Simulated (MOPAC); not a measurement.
**C4H5N (pyrrole) at PM6-ORG**

Aim: the adiabatic ionisation energy of C4H5N (pyrrole) at PM6-ORG, from 2 runs. 

The calculation is run with MOPAC 23.2.5.

1 further run of the same task is left out (set aside as unsound or not needed).

**Experimental background.**

From CRC Handbook of Chemistry and Physics, for the gas at 298.15 K: heat of formation 25.9 kcal/mol.

The results are compared with them further down.

### 1 The structure to begin with

C4H5N has 10 atoms, charge 0, and is taken as a singlet. As SMILES, `c1cc[nH]c1`. All atoms were displaced at random from a relaxed shape. The run starts from this shape.

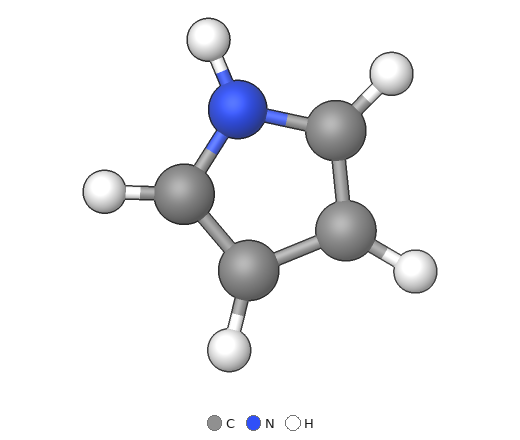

Viewed from a chosen angle; carbon grey, nitrogen blue, hydrogen white.

### 2 A structure relaxation at PM6-ORG

The input, run.mop:

```
DISP PRECISE CYCLES=300 GNORM=0.05 EF MULLIK PM6-ORG AUX(PRECISION=6) T=10M THREADS=1
C4H5N optimise

C      0.383258 1     0.604258 1    -0.954022 1
C      0.749045 1    -0.714785 1    -0.572618 1
C      0.103127 1    -1.015298 1     0.577644 1
N     -0.645517 1     0.064240 1     0.914370 1
C     -0.483913 1     1.050969 1    -0.005428 1
H      0.728838 1     1.161753 1    -1.825259 1
H      1.429547 1    -1.388387 1    -1.134789 1
H      0.077526 1    -1.907053 1     1.178929 1
H     -1.235433 1     0.129653 1     1.748540 1
H     -0.970388 1     2.006051 1     0.087422 1
```

Run with:

```console
mopac run.mop
```

run.out:

```text
MOPAC v23.2.5
PM6-ORG CALCULATION RESULTS
[...]
 *  GNORM      - EXIT WHEN GRADIENT NORM DROPS BELOW 0.050
[...]
           Empirical Formula: C4 H5 N  =    10 atoms
      MOLECULAR POINT GROUP   :   Cs
[...]
 CYCLE:     1 TIME:   0.000 TIME LEFT: 10.00M  GRAD.:   158.468 HEAT:  31.15570
[...]
 CYCLE:    26 TIME:   0.000 TIME LEFT: 10.00M  GRAD.:     0.039 HEAT:  25.74946
[...]
     SCF FIELD WAS ACHIEVED
[...]
                              SUM =         25.74946 KCAL/MOL = FINAL HEAT OF FORMATION
          TOTAL ENERGY            =       -729.07535 EV
          ELECTRONIC ENERGY       =      -2657.30618 EV
          CORE-CORE REPULSION     =       1928.23083 EV
          COSMO AREA              =        103.09 SQUARE ANGSTROMS
          COSMO VOLUME            =         88.73 CUBIC ANGSTROMS
          GRADIENT NORM           =          0.03867          =       0.01223 PER ATOM
          IONIZATION POTENTIAL    =          8.821344 EV
          HOMO LUMO ENERGIES (EV) =         -8.821  1.569
          NO. OF FILLED LEVELS    =         13
          MOLECULAR WEIGHT        =         67.0902         POINT GROUP:  C2v
[...]
                             CARTESIAN COORDINATES
   1    C        0.391919490     0.600625237    -0.960411658
   2    C        0.759651017    -0.722881945    -0.593053982
   3    C        0.091329440    -1.025460458     0.587800199
   4    N       -0.661261904     0.070752381     0.936696911
   5    C       -0.490321661     1.068585587     0.006686156
   6    H        0.735100967     1.135747291    -1.826262350
   7    H        1.430363695    -1.366217699    -1.131672802
   8    H        0.115438795    -1.934005603     1.172493803
   9    H       -1.211334219     0.129603892     1.699304245
  10    H       -0.984448139     2.027371540     0.073473789
           Empirical Formula: C4 H5 N  =    10 atoms
[...]
              NET ATOMIC CHARGES AND DIPOLE CONTRIBUTIONS
  ATOM NO.   TYPE          CHARGE      No. of ELECS.   s-Pop       p-Pop
    1          C          -0.121781        4.1218     1.02370     3.09808
    2          C          -0.121786        4.1218     1.02371     3.09808
    3          C          -0.041033        4.0410     1.02363     3.01741
    4          N          -0.200581        5.2006     1.53052     3.67007
    5          C          -0.041035        4.0410     1.02362     3.01741
    6          H           0.073714        0.9263     0.92629
    7          H           0.073715        0.9263     0.92628
    8          H           0.076671        0.9233     0.92333
    9          H           0.225445        0.7746     0.77455
   10          H           0.076672        0.9233     0.92333
 DIPOLE           X         Y         Z       TOTAL
 POINT-CHG.    -0.823     0.088     1.141     1.409
 HYBRID        -0.432     0.046     0.599     0.740
 SUM           -1.255     0.134     1.739     2.149
[...]
 * JOB ENDED NORMALLY *
[...]
```

Run time: 0.08 s. Hardware: 1 thread of Arm Neoverse V1, shared host.

The path in brief:

```tsv
step	energy from the first frame kept (eV)	largest force (eV/Å)
0	0.0000	4.0070
2	-0.2080	1.0858
4	-0.2263	0.5059
6	-0.2304	0.4038
8	-0.2328	0.2004
10	-0.2337	0.1847
12	-0.2340	0.1269
14	-0.2343	0.0409
16	-0.2344	0.0270
18	-0.2344	0.0192
20	-0.2344	0.0036
22	-0.2344	0.0021
24	-0.2344	0.0013
25	-0.2344	0.0008
```

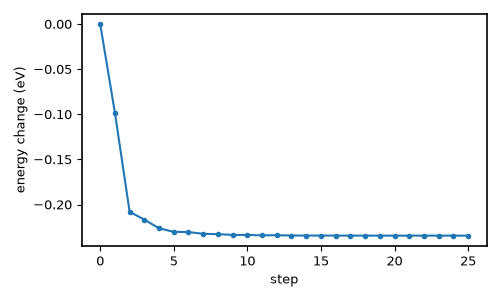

Energy along the run.

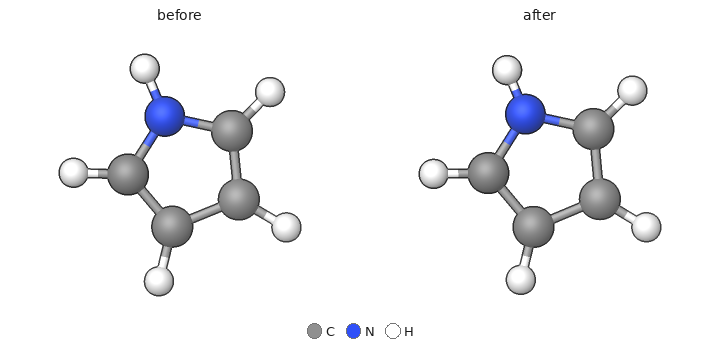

Before and after, at one scale.

After the run. Bond lengths: C1–C2 1.422 Å, C2–C3 1.390 Å, C3–N4 1.375 Å, C1–C5 1.390 Å, N4–C5 1.375 Å, C1–H6 1.074 Å, C2–H7 1.074 Å, C3–H8 1.081 Å, N4–H9 0.942 Å, C5–H10 1.081 Å. Some angles: C1–C2–C3 107.3°, C2–C1–C5 107.3°, C2–C3–N4 107.8°, C3–N4–C5 109.8°, C1–C5–N4 107.8°, C1–C2–H7 126.1°, C3–C2–H7 126.6°, C2–C1–H6 126.1°, C5–C1–H6 126.6°, C2–C3–H8 129.2°.

### 3 The doublet cation: a geometry optimisation at PM6-ORG

The input, c4h5n.mop:

```
pm6-org cycles=300 disp charge=1 gnorm=0.05 uhf doublet aux(precision=9) threads=1
C4H5N charge 1

C      0.391919 +1     0.600625 +1    -0.960412 +1
C      0.759651 +1    -0.722882 +1    -0.593054 +1
C      0.091329 +1    -1.025460 +1     0.587800 +1
N     -0.661262 +1     0.070752 +1     0.936697 +1
C     -0.490322 +1     1.068586 +1     0.006686 +1
H      0.735101 +1     1.135747 +1    -1.826262 +1
H      1.430364 +1    -1.366218 +1    -1.131673 +1
H      0.115439 +1    -1.934006 +1     1.172494 +1
H     -1.211334 +1     0.129604 +1     1.699304 +1
H     -0.984448 +1     2.027372 +1     0.073474 +1
```

Run with:

```console
mopac c4h5n.mop
```

c4h5n.out, shortened:

```text
MOPAC v23.2.5
PM6-ORG CALCULATION RESULTS
[...]
 *  GNORM      - EXIT WHEN GRADIENT NORM DROPS BELOW 0.050
[...]
           Empirical Formula: C4 H5 N  =    10 atoms
      MOLECULAR POINT GROUP   :   C2v
[...]
 CYCLE:     1 TIME:   0.008 TIME LEFT:  2.00D  GRAD.:   163.019 HEAT:  219.8883
[...]
 CYCLE:    25 TIME:   0.000 TIME LEFT:  2.00D  GRAD.:     0.039 HEAT:  212.8397
[...]
     SCF FIELD WAS ACHIEVED
[...]
                              SUM =        212.83972 KCAL/MOL = FINAL HEAT OF FORMATION
          TOTAL ENERGY            =       -720.99552 EV
          ELECTRONIC ENERGY       =      -2634.02685 EV
          CORE-CORE REPULSION     =       1913.03134 EV
          COSMO AREA              =        104.60 SQUARE ANGSTROMS
          COSMO VOLUME            =         90.12 CUBIC ANGSTROMS
          GRADIENT NORM           =          0.03901          =       0.01234 PER ATOM
          IONIZATION POTENTIAL    =         15.735586 EV
          ALPHA SOMO LUMO (EV)    =        -15.736 -5.767
          BETA  SOMO LUMO (EV)    =        -16.087 -7.400
          NO. OF ALPHA ELECTRONS  =         13
          NO. OF BETA  ELECTRONS  =         12
          MOLECULAR WEIGHT        =         67.0902         POINT GROUP:  C2v
[...]
                             CARTESIAN COORDINATES
[...]
              NET ATOMIC CHARGES AND DIPOLE CONTRIBUTIONS
  ATOM NO.   TYPE          CHARGE      No. of ELECS.   s-Pop       p-Pop
    1          C          -0.034079        4.0341     1.05399     2.98009
    2          C          -0.038889        4.0389     1.05314     2.98575
    3          C           0.140885        3.8591     1.09346     2.76566
    4          N          -0.019206        5.0192     1.51733     3.50187
    5          C           0.141302        3.8587     1.09378     2.76492
    6          H           0.138758        0.8612     0.86124
    7          H           0.139181        0.8608     0.86082
    8          H           0.137749        0.8623     0.86225
    9          H           0.256364        0.7436     0.74364
   10          H           0.137936        0.8621     0.86206
 DIPOLE           X         Y         Z       TOTAL
 POINT-CHG.    -1.071     0.129     1.471     1.824
 HYBRID        -0.513     0.056     0.710     0.878
 SUM           -1.584     0.185     2.181     2.702
[...]
                    (S**2)  =    0.823047
[...]
 * JOB ENDED NORMALLY *
[...]
```

Run time: 0.1 s. Hardware: 1 thread of Arm Neoverse V1, shared host.

Step by step:

```tsv
step	energy from the first frame kept (eV)	largest force (eV/Å)
0	0.0000	4.1838
1	-0.2366	1.6637
2	-0.2804	0.9639
3	-0.2809	1.3144
4	-0.2993	0.6213
5	-0.3042	0.2407
6	-0.3045	0.2456
7	-0.3054	0.0615
8	-0.3054	0.0958
9	-0.3056	0.0214
10	-0.3056	0.0330
11	-0.3056	0.0295
12	-0.3056	0.0421
13	-0.3056	0.0260
14	-0.3056	0.0232
15	-0.3057	0.0072
16	-0.3057	0.0071
17	-0.3057	0.0029
18	-0.3057	0.0020
19	-0.3057	0.0022
20	-0.3057	0.0013
21	-0.3057	0.0042
22	-0.3057	0.0015
23	-0.3057	0.0014
24	-0.3057	0.0010
```

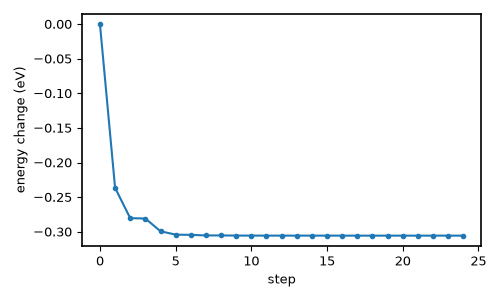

Energy along the run.

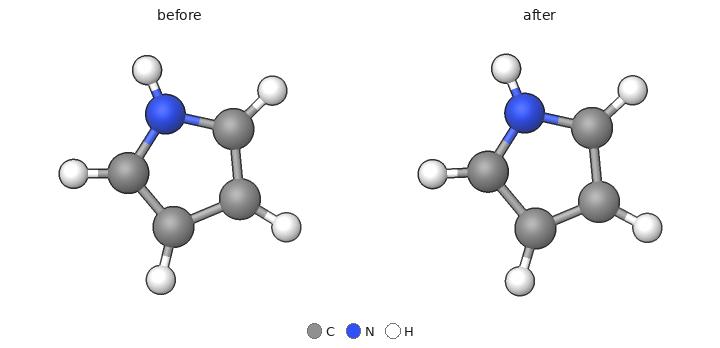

Before and after, at one scale.

After the run. Bond lengths: C1–C2 1.361 Å, C2–C3 1.465 Å, C3–N4 1.365 Å, C1–C5 1.467 Å, N4–C5 1.363 Å, C1–H6 1.085 Å, C2–H7 1.085 Å, C3–H8 1.093 Å, N4–H9 0.951 Å, C5–H10 1.093 Å. Some angles: C1–C2–C3 107.3°, C2–C1–C5 107.2°, C2–C3–N4 107.9°, C3–N4–C5 109.7°, C1–C5–N4 107.9°, C1–C2–H7 129.0°, C3–C2–H7 123.8°, C2–C1–H6 129.1°, C5–C1–H6 123.7°, C2–C3–H8 127.4°.

### 4 Summary of results

Level: PM6-ORG.

| quantity | value |
| --- | --- |
| run 1, PM6-ORG: total energy at the end | -26.79302 Eh |
| run 1, PM6-ORG: dipole moment | 2.15 D |
| run 1, PM6-ORG: HOMO energy | -8.82 eV |
| run 1, PM6-ORG: LUMO energy | 1.57 eV |
| run 1, PM6-ORG: HOMO–LUMO gap | 10.39 eV |
| run 1, PM6-ORG: dispersion energy | -70.58 kJ/mol |
| run 1, PM6-ORG: heat of formation | 25.7 kcal/mol |
| doublet cation: total energy at the end | -26.49610 Eh |
| doublet cation: HOMO energy (over α and β) | -15.74 eV |
| doublet cation: LUMO energy (over α and β) | -7.40 eV |
| doublet cation: dispersion energy | -67.27 kJ/mol |
| doublet cation: heat of formation | 212.8 kcal/mol |
| doublet cation: ⟨S²⟩ | 0.823 |
| adiabatic ionisation energy (to the doublet cation, no zero-point term) | 8.113 eV |

What this shows: The adiabatic ionisation energy (to the doublet cation, no zero-point term) is 8.11 eV (187 kcal/mol). The optimisation (run 1, PM6-ORG) took 25 steps and changed the energy by -0.234 eV. Mulliken charges (run 1, PM6-ORG) run from -0.42 on N4 to +0.31 on H9. The measured heat of formation at 298 K is 25.9 kcal/mol (CRC Handbook of Chemistry and Physics); the method is off by -0.1 kcal/mol. The optimisation (doublet cation) took 24 steps and changed the energy by -0.306 eV.
